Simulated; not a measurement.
# Si3SnH10: a spread of methods and bases

Aim: run Si3SnH10 under a spread of inputs, and see what each costs and gives.

Program: an electronic-structure code, Gaussian basis. Level of theory: the settings change from run to run. These are calculated values, not measurements.

## (1) The geometry

An earlier PBE0-D4 in a triple-zeta def2 set relaxation fixed the geometry. Sn takes a core potential in def2 sets; no spin-orbit term is included.

SMILES `[SiH3][SnH]([SiH3])[SiH3]`, 14 atoms, charge 0, spin multiplicity 1.

Atoms are counted from 1 here; the program's logs count them from 0.

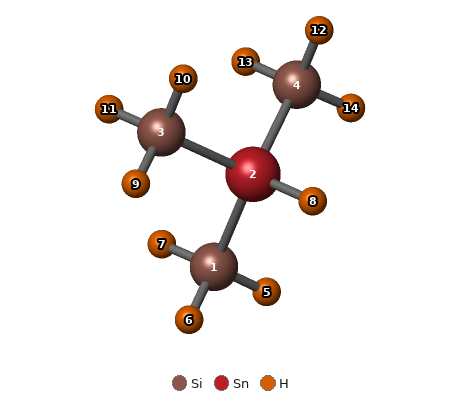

The structure; silicon brown, tin red, hydrogen orange; atoms are numbered from 1 in the order of the file.

## (2) PBE-QIDH/def2-TZVP

Options: multiplicity 3, the search for lower states set to off.

in.yaml reads:

```yaml
crystal:
  periodic: [false, false, false]
  atoms:
    - {symbol: Si, position_ang: [-1.154004, 1.493662, -1.523478]}
    - {symbol: Sn, position_ang: [-0.490397, 0.068173, 0.501142]}
    - {symbol: Si, position_ang: [1.762838, 0.861491, 1.431226]}
    - {symbol: Si, position_ang: [-0.343050, -2.400172, -0.174926]}
    - {symbol: H, position_ang: [-2.460685, 1.047122, -2.075667]}
    - {symbol: H, position_ang: [-1.259844, 2.927945, -1.144881]}
    - {symbol: H, position_ang: [-0.119524, 1.357682, -2.583435]}
    - {symbol: H, position_ang: [-1.684205, 0.240146, 1.717101]}
    - {symbol: H, position_ang: [1.688631, 2.289012, 1.841605]}
    - {symbol: H, position_ang: [2.162349, 0.045563, 2.608669]}
    - {symbol: H, position_ang: [2.807378, 0.723185, 0.381501]}
    - {symbol: H, position_ang: [0.052126, -3.240968, 0.986379]}
    - {symbol: H, position_ang: [0.677240, -2.559651, -1.245297]}
    - {symbol: H, position_ang: [-1.651755, -2.882392, -0.691141]}
basis:
  gaussian: {orbitals: def2-TZVP}
magnetization: {spin_polarized: true, initial_magnetization: 2}
hamiltonian: {xc: {name: PBE-QIDH}}
scf: {lower_state_search: off}
```

Launch:

```
$ dft run in.yaml --threads 4 --pin off --events-out ev --progress --plain --max-ram 11315MiB
```

What it wrote:

```text
Functional definition: PBE-QIDH
  name "PBE-QIDH"
  cite "Brémond, Sancho-García, Pérez-Jiménez & Adamo, J. Chem. Phys. 141, 031101 (2014) doi:10.1063/1.4890314"
  cite "Perdew, Burke & Ernzerhof, Phys. Rev. Lett. 77, 3865 (1996) doi:10.1103/PhysRevLett.77.3865"
  parameter a = 3^(-1/3)
  parameter c = 1/3
  exchange = (1 - a)*pbe_x + a*exact_x
  correlation = (1 - c)*pbe_c + c*(mp2_os + mp2_ss)
these checks for a lower state are left out or cut short: stability, starts, cluster_reference, orbital_swaps, neighbouring_geometries, increment
1623 factors; integrals over basis functions are off by at most 1.2e-3 eV
mean field evaluation 1: about -29590.6213 eV, gradient 1.1e1 eV
mean field evaluation 2: about -29590.7471 eV, gradient 1.1e1 eV
mean field evaluation 4: about -29592.1574 eV, gradient 2.6e0 eV
mean field evaluation 8: about -29592.3400 eV, gradient 8.5e-1 eV
mean field evaluation 16: about -29592.4989 eV, gradient 1.1e-1 eV
mean field evaluation 32: about -29592.5201 eV, gradient 1.2e-1 eV
mean field -29592.52157529 eV, -1087.5051093603 hartree, gradient 2.0e-6 eV, S^2 2.013365; 0 other end points of the search recorded, 0 dependent functions left out
19 core orbitals not correlated: weight in the atoms' cores, before any rotation towards them, 1.000 or more for the frozen orbitals, at most 0.000 for the correlated occupied ones
reference -29592.52159725 eV, -1087.5051101672 hartree; 19, 17 occupied and 183, 185 virtual orbitals, 1623 factors
second order -21.42870630 eV of doubles, -0.00000000 eV of singles
Total energy: -29599.66449935 eV, -1087.7676069778 hartree
Checks for a lower state left out: stability, starts, cluster_reference, orbital_swaps, neighbouring_geometries, increment
```

It took 37 s on 4 threads of Arm Neoverse V2, shared host; peak memory 0.98 GiB.

⟨S²⟩ 2.013.

## (3) wB97X/def2-mTZVPP

in.yaml, as its differences from that of step 2:

```diff
@@ -18,5 +18,4 @@
 basis:
-  gaussian: {orbitals: def2-TZVP}
-magnetization: {spin_polarized: true, initial_magnetization: 2}
-hamiltonian: {xc: {name: PBE-QIDH}}
-scf: {lower_state_search: off}
+  gaussian: {orbitals: def2-mTZVPP}
+hamiltonian: {xc: {name: wB97X}}
+output: {forces: true}
```

Same command.

What it wrote, cut to the lines that bear on the results:

```text
Functional definition: wB97X
  name "wB97X"
  cite "Chai & Head-Gordon, J. Chem. Phys. 128, 084106 (2008) doi:10.1063/1.2834918"
  cite "Becke, J. Chem. Phys. 107, 8554 (1997) doi:10.1063/1.475007"
[...]
  # The coefficients of nought are those of the uniform gas.
[...]
      + exact_x_lr(omega)
[...]
      + integral(e_c_pw_opposite_spin*poly(b97_u_opposite, 1, cos1, cos2, cos3, cos4))
1679 factors; integrals over basis functions are off by at most 1.1e-3 eV
526 factors; integrals over basis functions are off by at most 3.3e-6 eV
[...]
mean field -29628.46724382 eV, -1088.8260883140 hartree, gradient 2.4e-5 eV, S^2 0.000000; 0 other end points of the search recorded, 0 dependent functions left out
[...]
reference -29628.46718641 eV, -1088.8260862041 hartree; 37, 37 occupied and 130, 130 virtual orbitals, 1679 factors
Total energy: -29628.46718641 eV, -1088.8260862041 hartree
[...]
Atom 4 at    -2.460685     1.047122    -2.075667 Å, force     0.075040     0.029924     0.028121 eV/Å
Atom 5 at    -1.259844     2.927945    -1.144881 Å, force     0.004363    -0.081101    -0.026865 eV/Å
Atom 6 at    -0.119524     1.357682    -2.583435 Å, force    -0.064799     0.016588     0.049869 eV/Å
Atom 7 at    -1.684205     0.240146     1.717101 Å, force     0.022738    -0.003362    -0.023005 eV/Å
Atom 8 at     1.688631     2.289012     1.841605 Å, force     0.009588    -0.082286    -0.021745 eV/Å
Atom 9 at     2.162349     0.045563     2.608669 Å, force    -0.018535     0.050157    -0.066886 eV/Å
Atom 10 at     2.807378     0.723185     0.381501 Å, force    -0.047652     0.012658     0.067094 eV/Å
Atom 11 at     0.052126    -3.240968     0.986379 Å, force    -0.023532     0.043758    -0.069714 eV/Å
Atom 12 at     0.677240    -2.559651    -1.245297 Å, force    -0.058636    -0.005455     0.058894 eV/Å
Atom 13 at    -1.651755    -2.882392    -0.691141 Å, force     0.077454     0.022549     0.028901 eV/Å
Dipole moment:     0.007440    -0.001216    -0.007286 e Å
```

It took 8.5 s on 4 threads of Arm Neoverse V2, shared host; peak memory 0.66 GiB.

Largest force 0.098 eV/Å, dipole 0.05 D.

## (4) r2SCAN0/ANO-RCC-VTZP

This run has atoms shaken by 0.15 Å, D3(BJ) with three-body dispersion.

in.yaml reads:

```yaml
crystal:
  periodic: [false, false, false]
  atoms:
    - {symbol: Si, position_ang: [-1.220489, 1.383773, -1.409189]}
    - {symbol: Sn, position_ang: [-0.560316, 0.034826, 0.602987]}
    - {symbol: Si, position_ang: [1.703811, 0.789458, 1.411340]}
    - {symbol: Si, position_ang: [-0.208700, -2.500427, -0.183655]}
    - {symbol: H, position_ang: [-2.346376, 1.193633, -2.203956]}
    - {symbol: H, position_ang: [-1.202044, 3.099524, -1.171573]}
    - {symbol: H, position_ang: [-0.147081, 1.467946, -2.675692]}
    - {symbol: H, position_ang: [-1.771934, 0.075061, 1.762612]}
    - {symbol: H, position_ang: [1.720783, 2.313892, 1.938379]}
    - {symbol: H, position_ang: [2.233192, 0.152939, 2.459650]}
    - {symbol: H, position_ang: [2.623521, 0.823601, 0.387712]}
    - {symbol: H, position_ang: [0.006730, -3.198158, 1.213074]}
    - {symbol: H, position_ang: [0.860663, -2.174197, -1.419624]}
    - {symbol: H, position_ang: [-1.693217, -2.930543, -0.679903]}
basis:
  gaussian: {orbitals: ANO-RCC-VTZP}
hamiltonian: {xc: {name: r2SCAN0}, dispersion: d3bjatm}
output: {forces: true}
```

The command is unchanged.

What it wrote, cut to the lines that bear on the results:

```text
Functional definition: r2SCAN0
  name "r2SCAN0"
  cite "Bursch, Neugebauer, Ehlert & Grimme, J. Chem. Phys. 156, 134105 (2022) doi:10.1063/5.0086040"
  cite "Furness, Kaplan, Ning, Perdew & Sun, J. Phys. Chem. Lett. 11, 8208 (2020) doi:10.1021/acs.jpclett.0c02405"
  cite "Furness, Kaplan, Ning, Perdew & Sun, J. Phys. Chem. Lett. 11, 9248 (2020) doi:10.1021/acs.jpclett.0c03077"
  parent r2scan
[...]
2471 factors; their error is unknown
[...]
mean field -191912.33897824 eV, -7052.6483745949 hartree, gradient 9.1e-6 eV, S^2 0.000000; 0 other end points of the search recorded, 0 dependent functions left out
[...]
reference -191912.33899885 eV, -7052.6483753524 hartree; 51, 51 occupied and 259, 259 virtual orbitals, 2471 factors
Total energy: -191912.48516178 eV, -7052.6537467409 hartree
Relativity: scalar
[...]
Atom 4 at    -2.346376     1.193633    -2.203956 Å, force    -1.945854    -0.645569    -0.590889 eV/Å
Atom 5 at    -1.202044     3.099524    -1.171573 Å, force    -0.175582    -2.535457     0.063513 eV/Å
Atom 6 at    -0.147081     1.467946    -2.675692 Å, force    -0.928461    -0.549241     1.832263 eV/Å
Atom 7 at    -1.771934     0.075061     1.762612 Å, force    -0.214395     0.109556     0.268459 eV/Å
Atom 8 at     1.720783     2.313892     1.938379 Å, force    -0.292390    -1.538996    -0.624798 eV/Å
Atom 9 at     2.233192     0.152939     2.459650 Å, force     1.233537    -2.142604     2.768625 eV/Å
Atom 10 at     2.623521     0.823601     0.387712 Å, force     1.484685    -0.200928    -1.922789 eV/Å
Atom 11 at     0.006730    -3.198158     1.213074 Å, force     0.387751     0.250171    -1.626527 eV/Å
Atom 12 at     0.860663    -2.174197    -1.419624 Å, force    -1.255348    -1.146418     1.826052 eV/Å
Atom 13 at    -1.693217    -2.930543    -0.679903 Å, force     1.967682     0.277272     0.330856 eV/Å
Dipole moment:     0.027226    -0.496170     0.165750 e Å
```

Wall time 38 s (4 threads of Arm Neoverse V2, shared host); peak memory 2.1 GiB.

Largest force 5.230 eV/Å, dipole 2.52 D.

## (5) BHLYP/def2-mTZVPP

Set apart from the defaults: D3(BJ) with three-body dispersion.

in.yaml reads:

```yaml
crystal:
  periodic: [false, false, false]
  atoms:
    - {symbol: Si, position_ang: [-1.154004, 1.493662, -1.523478]}
    - {symbol: Sn, position_ang: [-0.490397, 0.068173, 0.501142]}
    - {symbol: Si, position_ang: [1.762838, 0.861491, 1.431226]}
    - {symbol: Si, position_ang: [-0.343050, -2.400172, -0.174926]}
    - {symbol: H, position_ang: [-2.460685, 1.047122, -2.075667]}
    - {symbol: H, position_ang: [-1.259844, 2.927945, -1.144881]}
    - {symbol: H, position_ang: [-0.119524, 1.357682, -2.583435]}
    - {symbol: H, position_ang: [-1.684205, 0.240146, 1.717101]}
    - {symbol: H, position_ang: [1.688631, 2.289012, 1.841605]}
    - {symbol: H, position_ang: [2.162349, 0.045563, 2.608669]}
    - {symbol: H, position_ang: [2.807378, 0.723185, 0.381501]}
    - {symbol: H, position_ang: [0.052126, -3.240968, 0.986379]}
    - {symbol: H, position_ang: [0.677240, -2.559651, -1.245297]}
    - {symbol: H, position_ang: [-1.651755, -2.882392, -0.691141]}
basis:
  gaussian: {orbitals: def2-mTZVPP}
hamiltonian: {xc: {name: BHLYP}, dispersion: d3bjatm}
```

The command is unchanged.

What it wrote:

```text
Functional definition: BHLYP
  name "BHLYP"
  cite "Becke, J. Chem. Phys. 98, 1372 (1993) doi:10.1063/1.464304"
  cite "Becke, Phys. Rev. A 38, 3098 (1988) doi:10.1103/PhysRevA.38.3098"
  cite "Lee, Yang & Parr, Phys. Rev. B 37, 785 (1988) doi:10.1103/PhysRevB.37.785"
  parameter a = 0.5
  exchange = (1 - a)*b88_x + a*exact_x
  correlation = lyp_c
1858 factors; their error is unknown
mean field evaluation 1: about -29624.5190 eV, gradient 1.0e1 eV
mean field evaluation 2: about -29624.9470 eV, gradient 4.7e0 eV
mean field evaluation 4: about -29625.0038 eV, gradient 4.0e-1 eV
mean field evaluation 8: about -29625.5415 eV, gradient 8.3e-3 eV
mean field -29625.54149633 eV, -1088.7185690768 hartree, gradient 6.3e-5 eV, S^2 0.000000; 0 other end points of the search recorded, 0 dependent functions left out
reference -29625.54175564 eV, -1088.7185786064 hartree; 37, 37 occupied and 130, 130 virtual orbitals, 1858 factors
Total energy: -29626.14850432 eV, -1088.7408762089 hartree
```

It took 2.1 s on 4 threads of Arm Neoverse V2, shared host; peak memory 0.44 GiB.

(Part 1 of 2 ends here.)
